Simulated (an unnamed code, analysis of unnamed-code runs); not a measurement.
# Zn_S (−2) in a 56-atom cell of Al2ZnS4 (Fd-3m), part 2 of 2

One charge state (−2) of a antisite in Al2ZnS4 (Fd-3m), run in a cell of 56 host atoms with 1 S taken out and 1 Zn put in.

unnamed code; plane-wave PAW DFT, PBEsol; relaxation and single points of a defect supercell at fixed charge in a uniform background.

So far: Starting point; Relaxation, PBEsol.

## (2) Relaxation, PBEsol (continued)

Level of this step: plane-wave PAW DFT, PBEsol; relaxation of all atoms of a defect supercell at fixed charge in a uniform background; PAW set soft_1 (unnamed code).

Relaxation path:

```csv
step,energy less that of the first step (eV),largest force component (eV/Å)
1,0.0000,0.9664
2,-0.8126,0.5243
3,-1.0625,0.1755
4,-1.0926,0.0855
5,-1.0984,0.0276
6,-1.0996,0.0111
7,-1.0998,0.0073
8,-1.0998,0.0040
9,-1.0999,0.0080
10,-1.1001,0.0166
11,-1.0959,0.1125
12,-1.1006,0.0244
13,-1.1029,0.0523
14,-1.1096,0.0912
15,-1.1000,0.1880
16,-1.1160,0.0902
17,-1.1295,0.1012
18,-1.1352,0.0901
19,-1.1371,0.0608
20,-1.1397,0.0199
21,-1.1399,0.0217
22,-1.1402,0.0080
```

Relaxation steps 11, 15 were tried and not accepted.

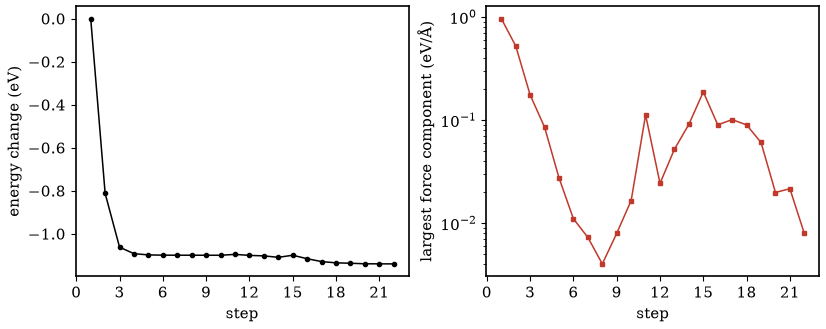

Energy and largest force along the relaxation.

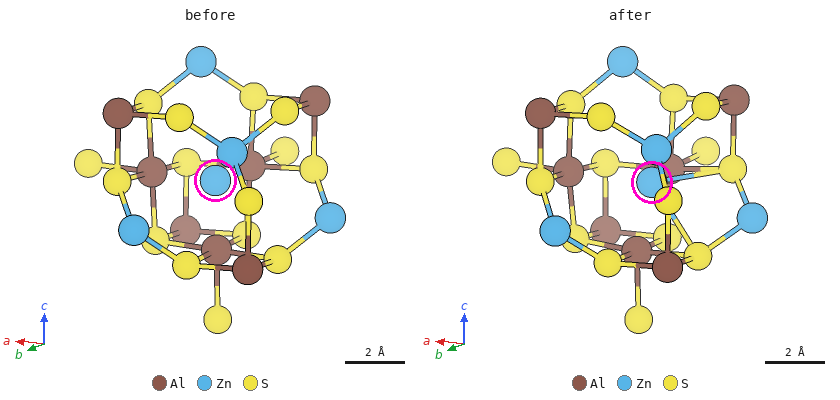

Before and after: the atoms that start within 5 Å of the centre. Zn26, which moves most, is ringed if it is among them.

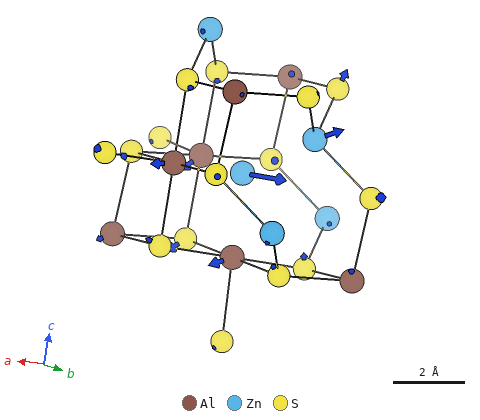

Displacements in the relaxation from the typed sites near the centre, exaggerated, the mean shift taken out; the longest in the cell stands for 0.58 Å.

The atoms that moved most (Å, from the sites as typed, ahead of the random displacement, the mean shift of all atoms taken out):

```csv
atom,dx,dy,dz,length
Zn26,-0.576,-0.032,-0.033,0.578
Zn18,-0.195,0.129,0.128,0.267
Al6,0.113,-0.156,-0.107,0.220
Al1,0.113,-0.106,-0.155,0.219
S33,0.082,-0.140,-0.140,0.214
Al12,0.193,-0.032,-0.032,0.198
S50,-0.027,0.163,0.041,0.170
S54,-0.027,0.041,0.163,0.170
```

The largest force component ends at 0.0080 eV/Å, within the tolerance of 0.01 eV/Å. The energy fell by 1.14 eV, counted from the randomly displaced start.

Neighbours of Zn26 at the end:

```csv
atom,distance (Å)
Zn18,2.325
Al6,2.548
Al1,2.549
S46,3.036
S41,3.037
Al12,3.174
S30,3.478
S29,3.480
S33,3.485
```

## (3) Single point

Defect states can disperse in a cell of this size, so the energy is taken again at a 2×2×2 shifted mesh, on the relaxed structure. This run also reports how far each state near the gap is spread, and the spin density at the nuclei.

The sampling is now a 2×2×2 shifted mesh.

qm2_M2.point/input.yaml reads:

```yaml
crystal:
  checkpoint: "../qm2_M2.relax_smeared.run"
  host: checkpoint
total_charge: -2
basis:
  ecutwfc: 420
  xc_grid: 2
hamiltonian:
  xc: pbesol
  pseudopotentials: { kind: paw, paw: { folder: soft_1 }, xc_functional: pbe }
kpoints:
  mp_grid: { grid: [2, 2, 2], shift: [0.5, 0.5, 0.5] }
magnetization:
  spin_polarized: true
  initial_magnetization: 2
  spin_locking: { lock_magnetization: hard }
scf:
  occupations: { method: fermi_dirac, width: 0.01 }
  max_iter: 100
output:
  forces: true
  eigenvalues: true
  charged_corrections:
    epsilon: 6.54
    static_epsilon: 11.03
    defect_position: [0.384074, 0.615926, 0.615926]
  eigenstates: { localisation: true }
  populations: true
  efg: {}
  band_densities: [{ bands: [v1, v1] }, { bands: [c1, c1] }]
  write_density: true
  write_potential: true
  volumetric_format: npy
  elf: true
checkpoint:
  read: "../qm2_M2.relax_smeared.run"
  write: "../qm2_M2.point.run"
  compress: false
  write_wavefunctions: false
  write_every: 100000
```

Started as:

```console
dft run input.yaml --threads 4 --pin off --max-ram 7536MiB --backend cpu --events-out ev --progress --plain --runs-dir out
```

Numbers of over 12 decimals in the logs are rounded to 6 here.

What it wrote:

```text
[...]
crystal.checkpoint: the structure is that of <dir>, a `relax` run, at its step 22: its result, under pbesol at a charge of -2 e; 56 atoms read, 0 with a starting moment; crystal.structure_sha256 for this input is
[...]
Crystal: 56 atoms, lattice volume = 992.076 Å³
Basis set: ecut = 420 eV, 19381 PW (Γ), exchange–correlation on 144×144×144 points (8 copies of the dense FFT grid, shifted against one another)
Bands: 229, of which v1, the nominal top of the filled ones, is band 172 counted from 1 (171 counted from 0)
Symmetry: 1 space group operations
[...]
k-points: 4 of 8 (time reversal used)
[...]
Stability of the state it starts from, as read at its close in the collinear treatment: not read negative (Ritz values of 1 − χ₀K, real part plus size of imaginary part, from 1.1 to 2.2, by its mixing steps under no symmetry); [...]
Starting moments: Σ|m| = 2 μB on 56 of 56 sites; this step starts from the density that it was given
[...]
iter 1 solved again at ethr=2.68e-4 eV; its pass at ethr=3.10e-3 eV (dr2=9.23e-1 eV) is discarded
[...]
SCF iter  12: F=-65389.771063 eV  HF=-65389.771063 eV  |F-HF|=1.32e-9  |Δ(HF+E_count)|=   2.58e-9  Δρ=3.32e-7 (↑3.32e-7 ↓3.22e-7)  dr2=4.31e-9  dr2_m=6.03e-11  M=2.000 μB ∫|m|=2.024 μB  ethr=7.88e-12  ⟨swp⟩=8.0  Hψ=10814  notcnv=0
SCF 1 converged in 12 iterations: F = -65389.771063 eV  dr2 = 4.31e-9
[...]
SCF converged after 12 iterations
[...]
Magnetization: 2.0000 μB (173.0000 up, 171.0000 down)
Absolute magnetization: 2.0275 μB (∫|ρ↑−ρ↓|, with the PAW one-centre terms)
[...]
Per-site moments (μB) at R_I (Å): [(0.066700, 0.967275), (0.017433, 0.989907), (0.022261, 0.987313), [... 53 left out ...]
Free energy (F): -65389.771063 eV
[...]
Internal energy: -65389.767820 eV  (E = F + TS)
E sigma→0 (E₀):  -65389.769441 eV
Entropy (-TS):   -0.003243 eV (-0.058 meV/atom)
Fermi energy:    8.907455 (↑ 9.015755, ↓ 8.640143) eV
[...]
--- Forces (eV/Å), atoms counted from 1 ---
  atom   1  Al    -0.07872807     0.52477582     0.03973612
  atom   2  Al    -0.03038288     0.09557094     0.05721328
  [... 3 atoms left out ...]
  atom   6  Al    -0.07857395     0.04045380     0.52516514
  [... 5 atoms left out ...]
  atom  12  Al    -0.35135790    -0.04439461    -0.04444334
  [... 5 atoms left out ...]
  atom  18  Zn     0.41556966    -0.36224121    -0.36210462
  [... 7 atoms left out ...]
  atom  26  Zn     0.37037617     0.06286908     0.06447919
  [... 2 atoms left out ...]
  atom  29  S     -0.05910368    -0.31507502     0.08848929
  [... 11 atoms left out ...]
  atom  41  S     -0.07837168    -0.28118585     0.01526996
  [... 4 atoms left out ...]
  atom  46  S     -0.07792172     0.01430939    -0.28117735
  [... 4 atoms left out ...]
  atom  51  S      0.14357530    -0.32508183     0.13562983
  [... 4 atoms left out ...]
  atom  56  S      0.14330912     0.13553418    -0.32574035
  max |Σ_I F_I| component: 1.44e-5 eV/Å
--- PAW observables at the nuclei: V_zz in 10²¹ V/m², potentials from the cell's mean, atoms counted from 1 ---
  atom   1  Al V_zz =    -1.741411   η = 0.1370   by run symmetry: allowed
            electrostatic potential = -1228.476244 V   contact ρ = 10087.986086 e/Å³   contact ρ_s (e/Å³): all electrons +3.256029, valence +3.291533
  [... 8 lines on atoms farther from the defect left out ...]
  atom   6  Al V_zz =    -1.748811   η = 0.1363   by run symmetry: allowed
[...]
atom  12  Al V_zz =    +1.456935   η = 0.2453   by run symmetry: allowed
[...]
atom  18  Zn V_zz =    -5.366832   η = 0.3608   by run symmetry: allowed
[...]
atom  26  Zn V_zz =   -19.624873   η = 0.2522   by run symmetry: allowed
[...]
atom  29  S  V_zz =    +3.022680   η = 0.3586   by run symmetry: allowed
[...]
atom  41  S  V_zz =    +2.213904   η = 0.7229   by run symmetry: allowed
[...]
atom  46  S  V_zz =    +2.214030   η = 0.7233   by run symmetry: allowed
[...]
atom  51  S  V_zz =    -3.063336   η = 0.8717   by run symmetry: allowed
[...]
atom  56  S  V_zz =    -3.066692   η = 0.8695   by run symmetry: allowed
[...]
--- Charged-cell corrections in eV (Makov–Payne, q = -2.000 e, ε = 6.540 of the electrons, 11.030 with the ions) ---
[...]
E_corr1          = +1.252739  (monopole, q²α_M/2εL)
  F Makov-Payne    = n/a  (the rows are of the electrons' constant alone; dft place-levels tells what screens the charge)
[...]
--- Band table (eV; the first three rows and the last of 8) ---
[...]
[... further k-points left out ...]
--- Löwdin populations: 56 sites ---
  site symbol       q [e]    m [muB]
     0     Al      2.9496     0.2054
     1     Al      2.6073     0.0408
  [... 3 atoms left out ...]
     5     Al      2.9500     0.2049
  [... 5 atoms left out ...]
    11     Al      2.6383     0.0560
  [... 5 atoms left out ...]
    17     Zn     10.9805     0.0086
  [... 7 atoms left out ...]
    25     Zn     11.2657     0.0072
  [... 2 atoms left out ...]
    28      S      6.4785     0.0339
  [... 11 atoms left out ...]
    40      S      6.4815     0.0311
  [... 4 atoms left out ...]
    45      S      6.4817     0.0311
  [... 4 atoms left out ...]
    50      S      6.4418     0.0200
  [... 4 atoms left out ...]
    55      S      6.4419     0.0199
  spilling = 0.012421 (of n_electrons = 344.000000)
--- Band densities, each state counted as filled ---
  window                                       electrons  max residual (eV)  cut levels
  bands: [v1, v1]                    1.000000 + 1.000000             2.7e-4           0
  bands: [c1, c1]                    1.000000 + 1.000000             3.2e-4           1
```

Wall time 3.8 min (4 threads of Arm Neoverse V1, shared host); peak memory 4.5 GiB.

Under PBEsol at a 2×2×2 shifted mesh the largest force component on this structure is 0.53 eV/Å, so it isn't at rest in these settings.

From eigenstates.tsv, first k-point; energies on the run's zero. The participation number counts the atoms that a state is spread over, of 56; bands count from 0.

```csv
spin,band,energy (eV),occupation,participation,largest share on,share
down,165,5.851,1.00,28.6,S32,0.07
down,166,5.965,1.00,33.7,S30,0.05
down,167,6.030,1.00,36.5,S25,0.05
down,168,6.041,1.00,35.7,S31,0.05
down,169,6.229,1.00,10.2,Zn26,0.28
down,170,8.376,1.00,12.1,Zn26,0.20
down,171,8.986,0.00,40.3,Al12,0.06
down,172,9.107,0.00,35.6,Al6,0.07
down,173,9.107,0.00,40.9,Al12,0.07
down,174,9.386,0.00,25.8,Al12,0.12
down,175,9.614,0.00,20.7,Zn26,0.15
up,167,6.006,1.00,36.8,S25,0.05
up,168,6.021,1.00,35.0,S31,0.05
up,169,6.144,1.00,12.2,Zn26,0.25
up,170,8.260,1.00,11.8,Zn26,0.20
up,171,8.925,1.00,37.6,Al12,0.07
up,172,8.941,1.00,22.5,Al1,0.10
up,173,9.029,0.21,37.0,Al12,0.08
up,174,9.306,0.00,28.2,Al12,0.11
up,175,9.451,0.00,26.8,Zn26,0.13
up,176,9.770,0.00,39.4,Zn21,0.06
up,177,9.873,0.00,39.8,Zn19,0.06
```

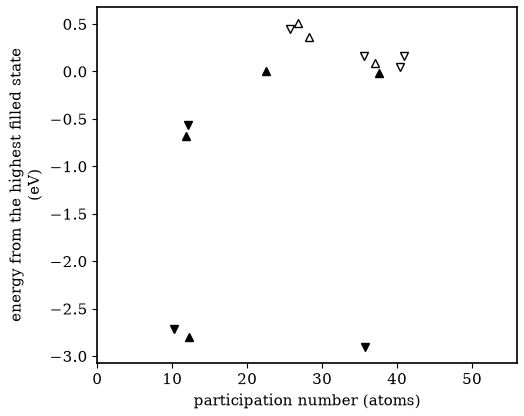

States next to the filling edge at the first k-point: energy against spread. Filled marks are occupied, open marks empty; triangles up and down are the spins.

Löwdin populations of the atoms near the centre, and their excess over far atoms of the same element, which can also hold differences between inequivalent host sites (the log counts sites from 0):

```csv
atom,distance from the centre (Å),electrons,excess
Zn26,0.58,11.266,0.556
Al1,2.51,2.950,0.343
Al6,2.51,2.950,0.343
Zn18,2.57,10.980,0.271
Al12,2.60,2.638,0.031
S51,3.31,6.442,-0.012
S56,3.31,6.442,-0.012
S41,3.45,6.482,0.028
```

The largest moments in the atoms' spheres: Al1 0.07, Al6 0.07, Zn26 0.04, S41 0.02, S46 0.02, S29 0.02 μB.

Isotropic hyperfine couplings from the contact spin densities (Fermi contact term with core polarisation, no dipolar part), the largest:

```csv
atom,isotope,distance from the centre (Å),contact spin density (e/Å³),A (MHz)
Al1,27Al,2.51,3.26,281.2
Al6,27Al,2.51,3.25,280.7
Al3,27Al,7.37,1.18,102.1
Al7,27Al,7.37,1.18,102.0
Al16,27Al,4.34,1.10,95.3
Al4,27Al,5.56,0.997,86.1
Al8,27Al,5.56,0.995,86.0
Al12,27Al,2.60,0.921,79.5
Al13,27Al,4.34,0.902,77.9
Al14,27Al,4.34,0.902,77.9
```

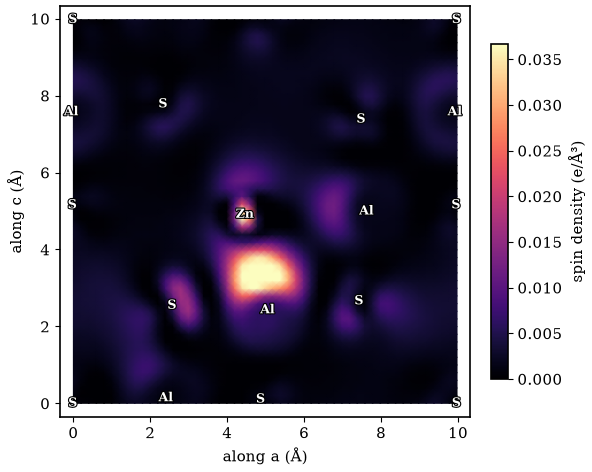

Spin density in the ac plane at fractional y = 0.616, through the centre, with atoms of Al and Zn and S within 0.45 Å of it.

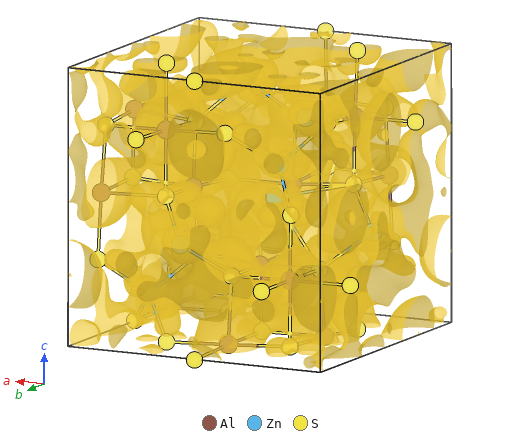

Surface of spin density = 0.002 e/Å³, which holds about 70 % of the integral of its size. Bonds to atoms that aren't drawn are left out.

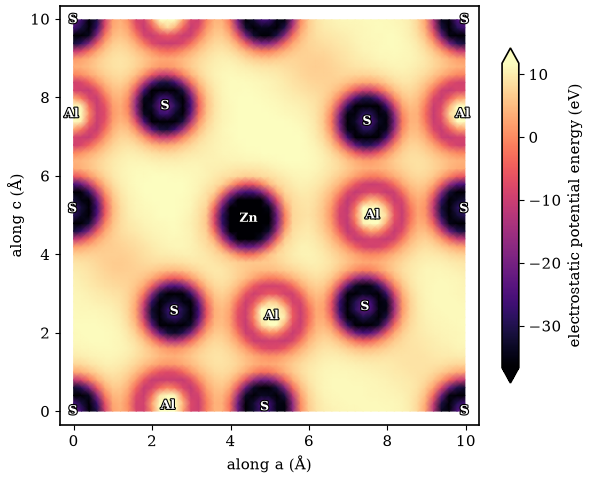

Electrostatic potential energy in the ac plane at fractional y = 0.616, through the centre, with atoms of Al and Zn and S within 0.45 Å of it. With pseudopotentials it is smooth inside the atoms' cores, unlike the true potential.

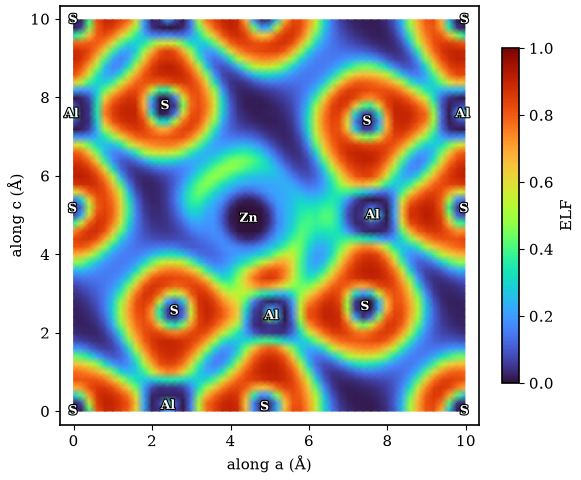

ELF in the ac plane at fractional y = 0.616, through the centre, with atoms of Al and Zn and S within 0.45 Å of it. It is the smooth field of the valence electrons, not physical close to the nuclei.

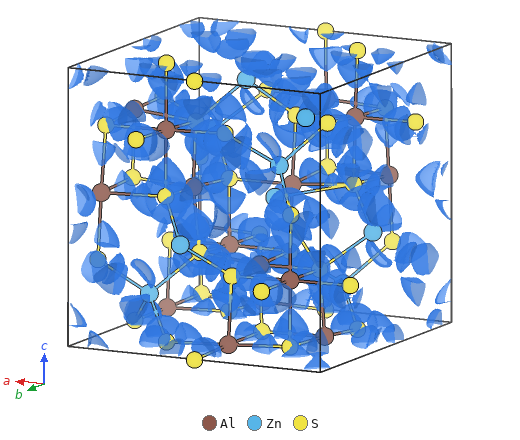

Surface of ELF = 0.84. Bonds to atoms that aren't drawn are left out.

From the caveats of place-levels on the PBEsol run of this state at a 2×2×2 shifted mesh, each cut to its opening words:

- charge −2 (2 μB): it parts from the run at its places by a charge that spreads by about 3.1 Å along one vector (1.7 Å or more is wide), by its potential at epsilon 6.54, taken [...]
- charge −2 (2 μB): a band-filling correction moves a carrier to the host's band edge, which changes its energy by -0.771 eV
- charge −2 (2 μB): its alignment with the host at atomic sites is doubtful: the mean over the far sites moves by -0.0525 eV from their farther parts to their nearer, more than [...]
- charge −2 (2 μB): the host's ions (past the first shell or, of a walk that freed a part, those that it held) aren't shown at rest: they stand up to 0.224 Å off their sites, 0.32 [...]
- charge −2 (2 μB): its sublattices stand up to 0.0711 Å off the host's, which by the two runs' forces adds about +0.05 eV to its energy against the host's, and moves the band [...]
- charge −2 (2 μB): its moments are held at its close (magnetization.spin_locking), by a field of 0.098 eV a Bohr magneton, and its energy and levels are of the state that this [...]

## (4) Results

| Item | Value |
| --- | --- |
| charge | −2 |
| total moment | 2.00 μB, locked in the input |
| energy gained in the first finished relaxation of this state as set up | 1.14 eV, from the randomly displaced start |
| largest displacement from the ideal sites | 0.58 Å |
| neighbours of Zn26 | Zn 2.32, Al 2.55, Al 2.55, S 3.04, S 3.04, Al 3.17 Å |
| move of Zn26 off its site | 0.58 Å |
| states at the filling edge | filled in part |

At charge −2 the cell relaxes by 1.14 eV from its start (a figure that depends in part on that start) in its first finished relaxation; after the last one (PBEsol) atoms stand up to 0.58 Å from the ideal sites. place-levels (PBEsol) holds charge −2 at 2 μB (lowest) and 0 μB (0.07 eV over the lowest), and puts (−1/−2) at 2.37 eV (with band filling) above the valence top, with a gap of 2.37 eV. The energy fell by 1.140 eV from the randomly displaced start; against the sites as typed, Zn26 ends farthest off, by 0.58 Å, once the mean shift is taken out. Against a neutral run at the same places, place-levels reads the difference in charge as wide (3.11 Å where it is widest against the cell, wide from 1.73 Å); the carrier so read can be that of either run. Under PBEsol at a 2×2×2 shifted mesh, some levels at the filling edge are filled in part, under a smearing of 0.01 eV. Under PBEsol at a 2×2×2 shifted mesh, the place-levels run that reads this state adds a band-filling term of -0.77 eV, which it does where it finds carriers beyond a band edge of the host. Under PBEsol the spin or a carrier reads as spread out; as far as it is, those hyperfine couplings shrink as the cell grows and aren't those of a centre alone. Limits: PBEsol makes the gap too small and tends to spread out bound carriers; force components of up to 0.53 eV/Å remain in a run at the final settings.

[Logs are printed without paths, hosts, clocks, repeated set-up lines and the standing remarks that a program may print on its own settings, such as how far it seeks lower states.]

[Hosts, paths, dates, database ids (printed as entryN), source tags and the programs' standing remarks are cut or masked in the printed files.]

[A defect's name tells the site on which it was built; relaxed atoms can leave that site.]

[For some hosts the program warned that the k-mesh of the response run may be too coarse for force constants and the static dielectric constant; such warnings are not shown here.]
